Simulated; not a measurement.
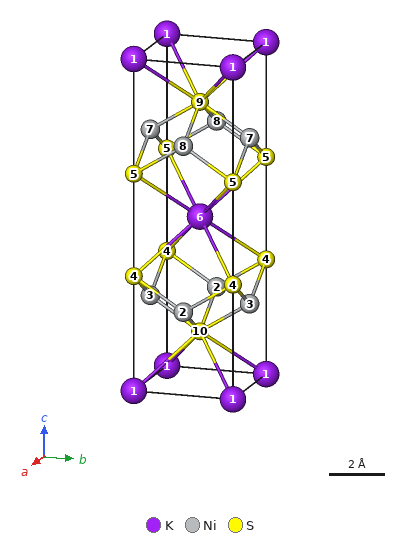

The input geometry (ball-and-stick view of the cell of the calculation, seen slightly off an axis; atoms are numbered from 1 in the order of the input).

Single-point calculation, with input and output: KNi₂S₂ (part 1 of 2)

The run: single-point calculation of KNi₂S₂ (I4/mmm, 10 atoms in the cell). Method and program: DFT PBE, scalar-relativistic, plane waves, PAW, spin-polarised.

The structure derives from an entry of the Crystallography Open Database. Figures and captions count atoms from 1; the log counts them from 0 in places.

## The input
```yaml
crystal:
  lattice:
    - [3.8227571755, 0.0, 0.0]
    - [0.0, 3.8227571755, 0.0]
    - [0.0, 0.0, 12.5499128233]
  atoms:
    - { symbol: K, position: [0.0, 0.0, 0.0] }
    - { symbol: Ni, position: [0.0, 0.5, 0.25], spin: 0.8 }
    - { symbol: Ni, position: [0.5, 0.0, 0.25], spin: -0.8 }
    - { symbol: S, position: [0.0, 0.0, 0.3457106611] }
    - { symbol: S, position: [0.0, 0.0, 0.6542893389] }
    - { symbol: K, position: [0.5, 0.5, 0.5] }
    - { symbol: Ni, position: [0.5, 1.0, 0.75], spin: -0.8 }
    - { symbol: Ni, position: [1.0, 0.5, 0.75], spin: 0.8 }
    - { symbol: S, position: [0.5, 0.5, 0.8457106611] }
    - { symbol: S, position: [0.5, 0.5, 1.1542893389] }
basis:
  ecutwfc: 420
  ecutrho_ratio: 4
kpoints:
  mp_grid: { grid: [8, 8, 4] }
hamiltonian:
  xc: pbe
scf:
  occupations: { method: gaussian, width: 0.05 }
  lower_state_search: "off"
output:
  forces: true
  stress: true
  eigenvalues: true
  populations: true
magnetization:
  spin_polarized: true
```

Run on 4 threads of Arm Neoverse V1, 24 GiB of memory available, shared host.

Command:
```bash
dft run input.yaml --threads 4 --pin off --max-ram 10240MiB --backend cpu --events-out ev --progress --plain --runs-dir out
```

## Output
```
Engine: dft, aarch64-unknown-linux-gnu
Pseudopotentials: kind: paw
Pseudopotential: K, paw, valence charge 9, recommended cutoff 420 eV (normal), K.paw
Pseudopotential: Ni, paw, valence charge 18, recommended cutoff 420 eV (normal), Ni.paw
Pseudopotential: S, paw, valence charge 6, recommended cutoff 420 eV (normal), S.paw
Functional definition: PBE
  parameter kappa = 0.804
  parameter beta = 0.06672455060314922
  exchange = pbe_x(kappa = kappa, mu = beta*pi^2/3)
  correlation = pbe_c(beta = beta)
Crystal: 10 atoms, lattice volume = 183.398 Å³
Basis set: ecut = 420 eV, 3585 PW (Γ), exchange–correlation on 54×54×180 points (8 copies of the dense FFT grid, shifted against one another)
Bands: 71, of which v1, the nominal top of the filled ones, is band 57 counted from 1 (56 counted from 0)
Symmetry: 16 space group operations
Space group: P42/mmc (ITA 131), of the structure as read, at distance tolerance 5.7e-5 Å
Magnetic group: BNS 131.446 (UNI 1106), of the structure as read, at distance tolerance 5.7e-5 Å
k-points: 45 of 256
Non-local potential: K, projectors of the file, l = 0: 3, l = 1: 2, l = 2: 2
Non-local potential: Ni, projectors of the file, l = 0: 3, l = 1: 2, l = 2: 3, l = 3: 1
Non-local potential: S, projectors of the file, l = 0: 2, l = 1: 2, l = 2: 2
PAW form: soft (Blöchl's): semilocal exchange-correlation on the pseudo side does not see the compensation charge
PAW one-centre angular grid: K, 110 points (default); XC on 64 Gauss nodes
PAW one-centre angular grid: Ni, 590 points (default); XC on 64 Gauss nodes
PAW one-centre angular grid: S, 110 points (default); XC on 64 Gauss nodes
Initial density: superposition of atomic densities (chi_scale 0.1, normalization cell, long waves kept (reshape's long-wave potential 0.05 eV rms))
Starting moments: Σ|m| = 3.2 μB on 4 of 10 sites
Starting magnetic order: antiferromagnet; a translation exchanges its spin sublattices: spin-degenerate at every k-point
Initial wavefunctions: pseudopotential atomic-orbital guess
Functional: x = pbe(κ = 0.804, μ = 0.2195149727645171), c = pbe(β = 0.06672455060314922)
the translation (0.5, 0.5, 0.5) carries every atom to within crystal.symmetry.tolerance of an atom of its element with the starting moment reversed, but both spin channels are solved: the dense FFT box has an odd point count along it
SCF iter   1: F=—  HF=-30052.699381 eV  |F-HF|=—  |Δ(HF+E_count)|=         —  Δρ=7.72e-2 (↑7.72e-2 ↓7.72e-2)  dr2=2.81e1  dr2_m=2.20e0  M=0.000 μB ∫|m|=0.955 μB  β_m=0.30  ethr=3.10e-3  ⟨swp⟩=6.0  Hψ=24100  notcnv=0  defer=169
preconditioner: auto → Kerker (q_TF=auto, 2.520 Å⁻¹)  [metal: Δε(μ)=0.023 eV  Ē_g=10.067 eV  σ=0.050 eV  W_gap=0.25  n_scr=50 (ndim 8)  ℏωp=24.2 eV  f_vac=0.005  D(μ)=10.30/eV (n_scr^D=92)]
spin=Collinear: Kerker preconditioning applied to the charge; magnetization (m = ρ↑ − ρ↓) channel mixes plain (no charge-response kernel on spin).
SCF iter   2: F=—  HF=-30049.697405 eV  |F-HF|=—  |Δ(HF+E_count)|=    3.00e0  Δρ=2.73e-2 (↑2.73e-2 ↓2.73e-2)  dr2=2.12e0  dr2_m=5.77e-1  M=0.000 μB ∫|m|=1.339 μB  β_m=0.30  ethr=3.10e-3  ⟨swp⟩=3.0  Hψ=13302  notcnv=0  defer=648
SCF iter   3: F=—  HF=-30049.153025 eV  |F-HF|=—  |Δ(HF+E_count)|=   5.44e-1  Δρ=2.13e-2 (↑2.13e-2 ↓2.13e-2)  dr2=1.37e0  dr2_m=5.13e-1  M=-0.000 μB ∫|m|=1.102 μB  β_m=0.30  ethr=1.86e-3  ⟨swp⟩=2.5  Hψ=9684  notcnv=0  defer=608
SCF iter   4: F=—  HF=-30048.714801 eV  |F-HF|=—  |Δ(HF+E_count)|=   4.38e-1  Δρ=1.38e-2 (↑1.38e-2 ↓1.38e-2)  dr2=2.67e-1  dr2_m=2.68e-1  M=0.001 μB ∫|m|=1.089 μB  β_m=0.30  ethr=1.21e-3  ⟨swp⟩=2.8  Hψ=10462  notcnv=0  defer=608
SCF iter   5: F=—  HF=-30048.728188 eV  |F-HF|=—  |Δ(HF+E_count)|=   1.34e-2  Δρ=1.18e-2 (↑1.13e-2 ↓1.18e-2)  dr2=6.81e-2  dr2_m=2.15e-1  M=-0.004 μB ∫|m|=0.963 μB  β_m=0.30  ethr=2.34e-4  ⟨swp⟩=2.5  Hψ=8110  notcnv=0  defer=594
SCF iter   6: F=—  HF=-30048.730189 eV  |F-HF|=—  |Δ(HF+E_count)|=   2.00e-3  Δρ=1.17e-2 (↑1.17e-2 ↓8.61e-3)  dr2=2.13e-2  dr2_m=1.71e-1  M=0.019 μB ∫|m|=0.851 μB  β_m=0.30  ethr=5.97e-5  ⟨swp⟩=2.3  Hψ=9325  notcnv=0  defer=594
SCF iter   7: F=—  HF=-30048.741099 eV  |F-HF|=—  |Δ(HF+E_count)|=   1.09e-2  Δρ=9.68e-3 (↑8.07e-3 ↓9.68e-3)  dr2=9.96e-3  dr2_m=1.31e-1  M=-0.003 μB ∫|m|=0.760 μB  β_m=0.30  ethr=1.87e-5  ⟨swp⟩=1.5  Hψ=6522  notcnv=0  defer=594
SCF iter   8: F=—  HF=-30048.753939 eV  |F-HF|=—  |Δ(HF+E_count)|=   1.28e-2  Δρ=7.80e-3 (↑7.77e-3 ↓7.80e-3)  dr2=2.81e-3  dr2_m=1.01e-1  M=0.003 μB ∫|m|=0.678 μB  β_m=0.30  ethr=8.74e-6  ⟨swp⟩=2.0  Hψ=10150  notcnv=0  defer=594
Mixer restart at iter 8: flushing history
spin-set hold released at iteration 8 (site moments contracting): the magnetisation degrees of freedom join the quasi-Newton model from the next iteration; the mixer history was flushed
SCF iter   9: F=—  HF=-30048.759985 eV  |F-HF|=—  |Δ(HF+E_count)|=   6.05e-3  Δρ=6.84e-3 (↑6.84e-3 ↓6.77e-3)  dr2=1.03e-3  dr2_m=7.75e-2  M=0.003 μB ∫|m|=0.607 μB  β_m=0.33  ethr=2.46e-6  ⟨swp⟩=2.0  Hψ=6894  notcnv=0  defer=594
SCF iter  10: F=—  HF=-30048.776049 eV  |F-HF|=—  |Δ(HF+E_count)|=   1.61e-2  Δρ=4.91e-3 (↑2.94e-3 ↓4.91e-3)  dr2=1.22e-2  dr2_m=2.37e-2  M=0.001 μB ∫|m|=0.357 μB  β_m=0.48  ethr=9.04e-7  ⟨swp⟩=2.3  Hψ=11332  notcnv=0  defer=594
SCF iter  11: F=—  HF=-30048.784333 eV  |F-HF|=—  |Δ(HF+E_count)|=   8.28e-3  Δρ=3.42e-3 (↑3.42e-3 ↓2.61e-3)  dr2=5.37e-2  dr2_m=5.22e-4  M=0.006 μB ∫|m|=0.084 μB  β_m=0.38  ethr=9.04e-7  ⟨swp⟩=2.5  Hψ=12288  notcnv=0  defer=594
SCF iter  12: F=—  HF=-30048.782488 eV  |F-HF|=—  |Δ(HF+E_count)|=   1.85e-3  Δρ=1.14e-3 (↑9.61e-4 ↓1.14e-3)  dr2=5.40e-3  dr2_m=2.48e-4  M=0.005 μB ∫|m|=0.061 μB  β_m=0.37  ethr=9.04e-7  ⟨swp⟩=2.0  Hψ=11418  notcnv=0  defer=582
SCF iter  13: F=—  HF=-30048.782285 eV  |F-HF|=—  |Δ(HF+E_count)|=   2.02e-4  Δρ=4.83e-4 (↑4.83e-4 ↓4.79e-4)  dr2=9.53e-4  dr2_m=1.37e-4  M=0.005 μB ∫|m|=0.046 μB  β_m=0.68  ethr=9.04e-7  ⟨swp⟩=2.0  Hψ=7861  notcnv=0  defer=576
SCF iter  14: F=—  HF=-30048.782401 eV  |F-HF|=—  |Δ(HF+E_count)|=   1.15e-4  Δρ=1.24e-4 (↑1.24e-4 ↓1.04e-4)  dr2=3.28e-5  dr2_m=9.18e-6  M=0.006 μB ∫|m|=0.013 μB  β_m=0.84  ethr=8.36e-7  ⟨swp⟩=2.0  Hψ=7633  notcnv=0  defer=570
SCF iter  15: F=—  HF=-30048.782425 eV  |F-HF|=—  |Δ(HF+E_count)|=   2.47e-5  Δρ=8.60e-5 (↑8.60e-5 ↓4.54e-5)  dr2=1.56e-5  dr2_m=2.28e-6  M=0.008 μB ∫|m|=0.008 μB  β_m=0.92  ethr=2.88e-8  ⟨swp⟩=2.0  Hψ=8931  notcnv=0  defer=570
SCF iter  16: F=—  HF=-30048.782426 eV  |F-HF|=—  |Δ(HF+E_count)|=   3.83e-7  Δρ=4.60e-5 (↑1.25e-5 ↓4.60e-5)  dr2=2.37e-6  dr2_m=1.32e-6  M=0.011 μB ∫|m|=0.011 μB  β_m=0.96  ethr=1.36e-8  ⟨swp⟩=2.0  Hψ=8171  notcnv=0  defer=570
SCF iter  17: F=—  HF=-30048.782426 eV  |F-HF|=—  |Δ(HF+E_count)|=   5.09e-7  Δρ=3.95e-5 (↑3.89e-5 ↓3.95e-5)  dr2=2.55e-7  dr2_m=2.52e-6  M=0.015 μB ∫|m|=0.015 μB  β_m=0.98  ethr=2.08e-9  ⟨swp⟩=1.6  Hψ=6708  notcnv=0  defer=570
SCF iter  18: F=—  HF=-30048.782426 eV  |F-HF|=—  |Δ(HF+E_count)|=   1.44e-7  Δρ=4.22e-5 (↑3.10e-5 ↓4.22e-5)  dr2=2.90e-7  dr2_m=2.24e-6  M=0.014 μB ∫|m|=0.014 μB  β_m=0.99  ethr=8.77e-11  ⟨swp⟩=11.6  Hψ=27925  notcnv=0
SCF iter  19: F=—  HF=-30048.782426 eV  |F-HF|=—  |Δ(HF+E_count)|=   1.63e-7  Δρ=4.03e-5 (↑2.78e-5 ↓4.03e-5)  dr2=3.89e-7  dr2_m=1.93e-6  M=0.013 μB ∫|m|=0.013 μB  β_m=1.00  ethr=2.24e-10  ⟨swp⟩=1.1  Hψ=5825  notcnv=0
SCF iter  20: F=—  HF=-30048.782425 eV  |F-HF|=—  |Δ(HF+E_count)|=   7.80e-7  Δρ=2.04e-5 (↑2.04e-5 ↓1.86e-5)  dr2=1.38e-7  dr2_m=6.14e-7  M=0.007 μB ∫|m|=0.007 μB  β_m=1.00  ethr=2.24e-10  ⟨swp⟩=2.0  Hψ=9501  notcnv=0
SCF iter  21: F=—  HF=-30048.782425 eV  |F-HF|=—  |Δ(HF+E_count)|=   3.31e-7  Δρ=5.29e-6 (↑4.81e-6 ↓5.29e-6)  dr2=1.16e-7  dr2_m=1.17e-8  M=0.001 μB ∫|m|=0.001 μB  β_m=1.00  ethr=8.77e-11  ⟨swp⟩=5.1  Hψ=24381  notcnv=0
iter 22 did not close the SCF: its close was put off for a magnetic moment that had not settled (scf_convergence_deferred on its scf_iter line)
SCF iter  22: F=-30048.782425 eV  HF=-30048.782425 eV  |F-HF|=7.96e-8  |Δ(HF+E_count)|=   1.92e-9  Δρ=4.80e-6 (↑3.42e-6 ↓4.80e-6)  dr2=8.30e-8  dr2_m=1.36e-9  M=0.000 μB ∫|m|=0.000 μB  β_m=0.80  ethr=8.77e-11  ⟨swp⟩=3.3  Hψ=17630  notcnv=0
iter 23 did not close the SCF: its close was put off for a magnetic moment that had not settled (scf_convergence_deferred on its scf_iter line)
SCF iter  23: F=-30048.782425 eV  HF=-30048.782425 eV  |F-HF|=2.36e-9  |Δ(HF+E_count)|=   6.71e-9  Δρ=1.04e-6 (↑5.42e-7 ↓1.04e-6)  dr2=4.02e-9  dr2_m=1.96e-10  M=-0.000 μB ∫|m|=0.000 μB  β_m=0.90  ethr=7.28e-11  ⟨swp⟩=2.1  Hψ=17865  notcnv=0
SCF iter  24: F=-30048.782425 eV  HF=-30048.782425 eV  |F-HF|=2.86e-9  |Δ(HF+E_count)|=  2.91e-10  Δρ=7.14e-7 (↑6.53e-7 ↓7.14e-7)  dr2=3.00e-9  dr2_m=1.94e-11  M=-0.000 μB ∫|m|=0.000 μB  ethr=3.53e-12  ⟨swp⟩=2.0  Hψ=15782  notcnv=0
WARN: the starting moments were not kept: the SCF closed with an absolute magnetisation of 1.0e-5 μB, where they sum to 3.2 μB in size (4 sites). That is at most 0.1 of that sum. Measured as dr2_m measures the in/out step, that magnetisation stands 4.3e-11 eV from none, at or under the dr2_threshold of 1.0e-7 eV: it is no larger than a step whose dr2_m would equal this threshold. The system may hold no moment; this SCF shows only that its start led to no more than that. To try another start: raise the starting moments (crystal.atoms[].spin, magnetization.per_species, magnetization.initial_magnetization, or on a non-collinear deck that types none of these the spinor_matrix: blocks that start its atoms; where the total moment is fixed, keep their sum and leave initial_magnetization as it is; typed ones take the place of any that the run laid by itself, positive ones on a crystal's lanthanoids without a Hubbard term where scf.initial_density.shell_occupations: [] is typed) or, if the notice of its spin-set hold's release reads "site moments contracting" or "site moments show no strong build", lengthen the hold (scf.mixing.spin_hold: { on: { confirm: 4 } }). Each may lead to a state that holds a moment. A second SCF, from the converged charge density, with the starting moments and any scf.initial_density.shell_occupations laid on it anew, would have followed, and was not run: the deck does not ask for one (magnetization.retry_lost_moments is false, the default). To let it run, set magnetization.retry_lost_moments: true and run the deck again, where that key's refused combinations let it; where memory then withholds it, that run's warning says so.
The SCF converged. Along the directions that its mixing steps explored, a Ritz value of the dielectric operator 1 − χ₀K read negative at each of the last 4 readings (its real part and the size of its imaginary part sum to between -0.22 and -0.22).
SCF 1 converged in 24 iterations: F = -30048.782425 eV  dr2 = 3.00e-9
  greatest PAW one-centre occupation: 1.001 electrons in one spin orbital (limit 2), on the Ni atom at site 7 (counted from 0), in its partial waves of l = 1
```
